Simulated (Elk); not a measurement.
# FeI2: which magnetic order is lowest

Does FeI2 prefer parallel or opposed moments, or none?

Main program and level: Elk 11.2.3 (patched build); PBE; all-electron APW+lo, Dirac cores, scalar-relativistic bands.

The database entry behind the starting cell has ideal inner coordinates that were not refined, so it need not match the best structure at ambient conditions.

**1. Starting point**

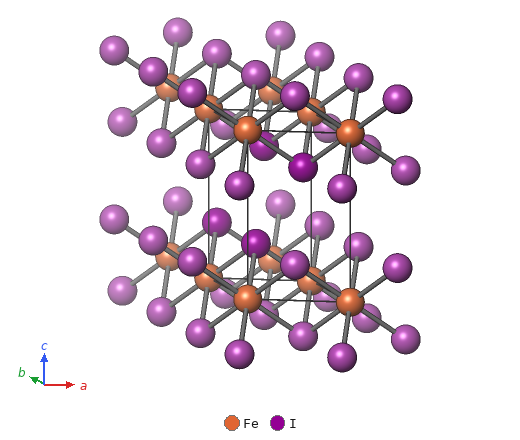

The cell as given, slightly off an axis (iron orange, iodine purple). 1×2×1 cells are drawn. Some periodic images of atoms are drawn too.

**2. Run 1 (ferro +)**

Parallel moments need no larger cell; this start tests for a ferromagnetic state only.

The last three numbers of an atom's line are a seed field in its sphere. It points against the wanted moment and shrinks by the factor reducebf each loop.

File elk.in:

```
tasks
  0

xctype
  20

reducebf
  0.6

epsengy
  1e-05

maxscl
  100

rgkmax
  7.0

nempty
  8

swidth
  0.003

lmaxi
  3

spinpol
  .true.

sppath
  './'

avec
  7.63449354349 0.00000000000 0.00000000000
  -3.81724677174 6.61166535371 0.00000000000
  0.00000000000 0.00000000000 12.75565134122

atoms
  2
  'Fe.in'
  1
  0.0000000000 0.0000000000 0.0000000000   0.000000 0.000000 -0.400000
  'I.in'
  2
  0.3333333333 0.6666666667 0.2500000000   0.000000 0.000000 0.000000
  0.6666666667 0.3333333333 0.7500000000   0.000000 0.000000 0.000000

ngridk
  6 6 6
```

Run with:

```sh
> OMP_NUM_THREADS=4 elk
```

Numbers of over 12 decimals in the logs are rounded to 6 here.

The log of the run:

```text
Warning(init1): few empty states an atom for a second variation :    8.000000000
 they are its basis, with spin, DFT+U, afieldc (12 by default), in Hartree-Fock and RDMFT; 30 and more for pressures
Warning(gndstate): core states of species 2 leak from the muffin-tin :   0.1996370629E-03

--- INFO.OUT ---
┌─────────────────────────┐
│ Elk code version 11.2.3 │
└─────────────────────────┘

All units are atomic (Hartree, Bohr, etc.)

┌─────────────────────────────────────────────────┐
│ Ground-state run starting from atomic densities │
└─────────────────────────────────────────────────┘

Lattice vectors :
   7.634493543       0.000000000       0.000000000
  -3.817246772       6.611665354       0.000000000
   0.000000000       0.000000000       12.75565134

Reciprocal lattice vectors :
  0.8229996229      0.4751590538      -0.000000000
   0.000000000      0.9503181076       0.000000000
   0.000000000      -0.000000000      0.4925805150

Unit cell volume      :    643.8633959
Brillouin zone volume :   0.3852528580

Muffin-tin inner radius fraction :   0.1000000000E-01

Nuclei treated as point charges

Species : 1 (Fe)
 parameters loaded from : Fe.in
 name : iron
 nuclear charge    :   -26.00000000
 electronic charge :    26.00000000
 atomic mass :    101799.2075
 muffin-tin radius :    2.400000000
 number of radial points in muffin-tin :    993
 inner part over the whole radius :   0.9896234358E-02
 number on inner part of muffin-tin    :    700
 approximate nuclear radius :   0.7160107270E-04
 number of mesh points to nuclear radius :    332
 atomic positions (lattice), magnetic fields (Cartesian) :
  1 :   0.00000000  0.00000000  0.00000000    0.00000000  0.00000000 -0.40000000

Species : 2 (I)
 parameters loaded from : I.in
 name : iodine
 nuclear charge    :   -53.00000000
 electronic charge :    53.00000000
 atomic mass :    231332.6972
 muffin-tin radius :    2.600000000
 number of radial points in muffin-tin :   1193
 inner part over the whole radius :   0.9964907323E-02
 number on inner part of muffin-tin    :    851
 approximate nuclear radius :   0.9002358621E-04
 number of mesh points to nuclear radius :    431
 atomic positions (lattice), magnetic fields (Cartesian) :
  1 :   0.33333333 -0.33333333  0.25000000    0.00000000  0.00000000  0.00000000
  2 :  -0.33333333  0.33333333 -0.25000000    0.00000000  0.00000000  0.00000000

Total number of atoms per unit cell :    3
Total muffin-tin volume :    205.1501891
 ratio of muffin-tin to unit cell volume :   0.3186237801

Spin treatment :
 spin-polarised
 global magnetic field (Cartesian) :    0.000000000       0.000000000       0.000000000
 collinear magnetisation in z-direction

Number of Bravais lattice symmetries :   24
Number of crystal symmetries         :   12
Crystal has inversion symmetry
Real symmetric eigensolver will be used

k-point grid :      6     6     6
k-point offset :    0.000000000       0.000000000       0.000000000
k-point set is reduced with full crystal symmetry group
Total number of k-points :       34

Muffin-tin radius times maximum |G+k| :    7.000000000
 using average radius
Maximum |G+k| for APW functions       :    2.763157895
Maximum (1/2)|G+k|²                   :    3.817520776
Maximum |G| for potential and density :    12.00000000
Constant for pseudocharge density :    8
 order of it for each species :   15  15
 order of it for pair densities of each species (exact exchange by exxq0 0: 15) :    8  10
Radial integration step length :    1

G-vector grid sizes :     30    30    49
Number of G-vectors :    18739

Maximum angular momentum used for
 APW functions            :    8
 outer part of muffin-tin :    6
 inner part of muffin-tin :    3

Total nuclear charge    :   -132.0000000
Total core charge       :    82.00000000
Total valence charge    :    50.00000000
Total excess charge     :    0.000000000
Total electronic charge :    132.0000000

Effective Wigner radius, rₛ :    1.052067808

Number of empty states         :     24
Total number of valence states :    100
Total number of core states    :     82

Third-order local-orbitals added for an l without core states : T
Total number of local-orbitals :     53

Exchange-correlation functional :     20     0     0
 Perdew-Burke-Ernzerhof, Phys. Rev. Lett. 77, 3865 (1996)
 gradient requirement :    1
 generalised gradient approximation (GGA)

Smearing type :    3
 Fermi-Dirac
Smearing width :   0.3000000000E-02
Effective electronic temperature (K) :    947.3250744

Mixing type :    3
 Broyden mixing, J. Phys. A: Math. Gen. 17, L317 (1984)

Kohn-Sham potential initialised from atomic data

┌──────────────────────────────┐
│ Self-consistent loop started │
└──────────────────────────────┘

┌─────────────────┐
│ Loop number : 1 │
└─────────────────┘

Energies :
 Fermi                       :     0.88376516982721E-03
 sum of occupied eigenvalues :     -9433.7035826564
 electron kinetic            :      16383.904699827
 core electron kinetic       :      15861.762962774
 Coulomb                     :     -31475.629762532
 Coulomb potential           :     -25249.146097160
 nuclear-nuclear             :     -1419.2097654082
 electron-nuclear            :     -34888.111185989
 Hartree                     :      4831.6911888656
 Madelung                    :     -18851.056713952
 xc potential                :     -568.34927023783
 xc effective B-field        :    -0.90354141614401E-01
 external B-field            :      0.000000
 exchange                    :     -412.81585099015
 correlation                 :     -6.931863
 electron entropic           :    -0.57703094183814E-02
 total energy                :     -15511.478546520
 (external B-field energy excluded from total)

Density of states at Fermi energy :    208.6012075
 (states/Hartree/unit cell)

Estimated indirect band gap :   0.5605427593E-04
 from k-point 4 to k-point 25
Estimated direct band gap   :   0.1162300083E-02
 at k-point 34

Charges :
 core                        :    82.00000000
 valence                     :    50.00000000
 interstitial                :    5.479713471
 muffin-tins (core leakage)
  species : 1 (Fe)
   atom 1                    :    25.58392527     ( -0.2258117124E-06)
  species : 2 (I)
   atom 1                    :    50.46818063     (  0.2019557180E-03)
   atom 2                    :    50.46818063     (  0.2019557180E-03)
 total in muffin-tins        :    126.5202865
 total calculated charge     :    131.9991383
 total charge                :    132.0000000
 error                       :   0.8617203610E-03

Moments :
 interstitial                :   0.1116842184
 muffin-tins
  species : 1 (Fe)
   atom 1                    :    2.185872195
  species : 2 (I)
   atom 1                    :   0.7697059478E-01
   atom 2                    :   0.7697059478E-01
 total in muffin-tins        :    2.339813385
 total moment                :    2.451497603

┌─────────────────┐
│ Loop number : 2 │
└─────────────────┘

Energies :
 Fermi                       :     0.57353873567237E-02
 sum of occupied eigenvalues :     -9433.5118304335
 electron kinetic            :      16383.643569093
 core electron kinetic       :      15861.833140595
 Coulomb                     :     -31474.985769717
 Coulomb potential           :     -25250.360195327
 nuclear-nuclear             :     -1419.2097654082
 electron-nuclear            :     -34885.572373653
 Hartree                     :      4829.7963693439
 Madelung                    :     -18849.805672054
 xc potential                :     -566.66700389267
 xc effective B-field        :    -0.111227
 external B-field            :      0.000000
 exchange                    :     -412.69284367991
 correlation                 :     -6.928606
 electron entropic           :    -0.57131945276315E-02
 total energy                :     -15510.969363346
 (external B-field energy excluded from total)

Density of states at Fermi energy :    206.2227719
 (states/Hartree/unit cell)

Estimated indirect band gap :   0.4742366078E-03
 from k-point 26 to k-point 25
Estimated direct band gap   :   0.7473570107E-03
 at k-point 25

Charges :
 core                        :    82.00000000
 valence                     :    50.00000000
 interstitial                :    5.533006929
 muffin-tins (core leakage)
  species : 1 (Fe)
   atom 1                    :    25.36866079     ( -0.2258117924E-06)
  species : 2 (I)
   atom 1                    :    50.54916614     (  0.2017774902E-03)
   atom 2                    :    50.54916614     (  0.2017774902E-03)
 total in muffin-tins        :    126.4669931
 total calculated charge     :    131.9991341
 total charge                :    132.0000000
 error                       :   0.8658640778E-03

Moments :
 interstitial                :   0.1483860249
 muffin-tins
  species : 1 (Fe)
   atom 1                    :    2.428705916
  species : 2 (I)
   atom 1                    :   0.1044444177
   atom 2                    :   0.1044444177
 total in muffin-tins        :    2.637594751
 total moment                :    2.785980776

RMS change in Kohn-Sham potential (target) :    3.569085888     (  0.1000000000E-05)
Absolute change in total energy (target)   :   0.5091831743     (  0.1000000000E-04)

[... loops 3 to 21 left out ...]

┌──────────────────┐
│ Loop number : 22 │
└──────────────────┘

Energies :
 Fermi                       :     0.146940
 sum of occupied eigenvalues :     -9418.1238479575
 electron kinetic            :      16380.876057812
 core electron kinetic       :      15861.139122322
 Coulomb                     :     -31472.545704030
 Coulomb potential           :     -25252.084209446
 nuclear-nuclear             :     -1419.2097654082
 electron-nuclear            :     -34878.606775654
 Hartree                     :      4825.2708370313
 Madelung                    :     -18846.503599307
 xc potential                :     -546.68800494928
 xc effective B-field        :    -0.227691
 external B-field            :      0.000000
 exchange                    :     -412.34387045572
 correlation                 :     -6.914113
 electron entropic           :    -0.27642056694957E-02
 total energy                :     -15510.930393682
 (external B-field energy excluded from total)

Density of states at Fermi energy :    96.82796027
 (states/Hartree/unit cell)

Estimated indirect band gap :   0.3562767077E-03
 from k-point 29 to k-point 2
Estimated direct band gap   :   0.4241832682E-02
 at k-point 32

Charges :
 core                        :    82.00000000
 valence                     :    50.00000000
 interstitial                :    5.599514248
 muffin-tins (core leakage)
  species : 1 (Fe)
   atom 1                    :    24.54518101     ( -0.2258116858E-06)
  species : 2 (I)
   atom 1                    :    50.92765237     (  0.1996370623E-03)
   atom 2                    :    50.92765237     (  0.1996370623E-03)
 total in muffin-tins        :    126.4004858
 total calculated charge     :    131.9991900
 total charge                :    132.0000000
 error                       :   0.8099544139E-03

Moments :
 interstitial                :   0.2402419846
 muffin-tins
  species : 1 (Fe)
   atom 1                    :    3.423202278
  species : 2 (I)
   atom 1                    :   0.1674700639
   atom 2                    :   0.1674700639
 total in muffin-tins        :    3.758142406
 total moment                :    3.998384390

RMS change in Kohn-Sham potential (target) :   0.5980070654E-07 (  0.1000000000E-05)
Absolute change in total energy (target)   :   0.1261165380E-05 (  0.1000000000E-04)

Convergence targets achieved

┌──────────────────┐
│ Loop number : 23 │
└──────────────────┘

Energies :
 Fermi                       :     0.146940
 sum of occupied eigenvalues :     -9418.1238468047
 electron kinetic            :      16380.876056758
 core electron kinetic       :      15861.139121664
 Coulomb                     :     -31472.545702719
 Coulomb potential           :     -25252.084208791
 nuclear-nuclear             :     -1419.2097654082
 electron-nuclear            :     -34878.606773606
 Hartree                     :      4825.2708362951
 Madelung                    :     -18846.503598324
 xc potential                :     -546.68800347198
 xc effective B-field        :    -0.227691
 external B-field            :      0.000000
 exchange                    :     -412.34387041233
 correlation                 :     -6.914113
 electron entropic           :    -0.27642049773195E-02
 total energy                :     -15510.930393379
 (external B-field energy excluded from total)

Density of states at Fermi energy :    96.82794384
 (states/Hartree/unit cell)

Estimated indirect band gap :   0.3562792243E-03
 from k-point 29 to k-point 2
Estimated direct band gap   :   0.4241835554E-02
 at k-point 32

Charges :
 core                        :    82.00000000
 valence                     :    50.00000000
 interstitial                :    5.599514222
 muffin-tins (core leakage)
  species : 1 (Fe)
   atom 1                    :    24.54518096     ( -0.2258116876E-06)
  species : 2 (I)
   atom 1                    :    50.92765241     (  0.1996370629E-03)
   atom 2                    :    50.92765241     (  0.1996370629E-03)
 total in muffin-tins        :    126.4004858
 total calculated charge     :    131.9991900
 total charge                :    132.0000000
 error                       :   0.8099543075E-03

Moments :
 interstitial                :   0.2402420121
 muffin-tins
  species : 1 (Fe)
   atom 1                    :    3.423202223
  species : 2 (I)
   atom 1                    :   0.1674700601
   atom 2                    :   0.1674700601
 total in muffin-tins        :    3.758142344
 total moment                :    3.998384356

┌──────────────────────────────┐
│ Self-consistent loop stopped │
└──────────────────────────────┘

Warning : core states of species 2 leak from the muffin-tin :   0.1996370629E-03

Wrote STATE.OUT
```

It took 97 s on 4 threads of Arm Neoverse V2, shared host; peak memory 0.45 GiB.

Spin moment in the muffin-tin sphere by atom:

| atom | spin moment in the muffin-tin sphere (μB) |
| --- | --- |
| Fe1 | 3.42 |
| I2 | 0.17 |
| I3 | 0.17 |

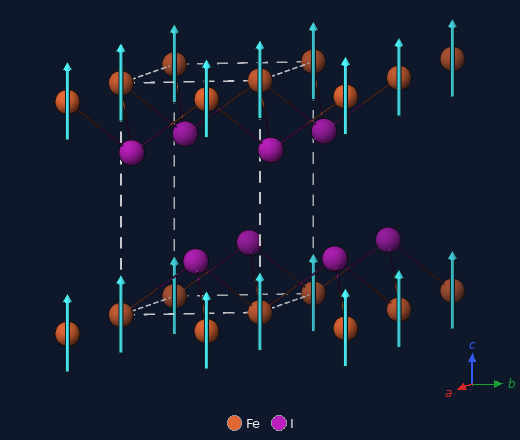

Spin moment in the muffin-tin sphere as arrows, the longest 3.42 μB. Up and down stand for the sign. Arrows give size and sign along the axis of quantisation, drawn up and down the page. Bonds to atoms that aren't drawn are left out. 2×2×1 cells are drawn. Some periodic images of atoms are drawn too.

Numbers from this step:

```
density of states at the Fermi level : 3.558 states/eV/cell
moment between the spheres           : 0.2402 μB
magnetization                        : 3.998 μB
final state                          : ferromagnetic
```

After 23 cycles the largest moment stands at 3.42 μB.

[end of part 1 of 3]

[Logs and program files are shortened in this print: banners, set-up blocks, solver, clock and traceback lines can be left out without a mark of their own.]

[Logs are printed without paths, hosts, clocks, repeated set-up lines and the standing remarks that a program may print on its own settings, such as how far it seeks lower states.]

[Hosts, paths, dates, database ids (printed as entryN), source tags and the programs' standing remarks are cut or masked in the printed files.]

[Where a cell is said to come from a database of computed structures, the database is the Materials Project.]
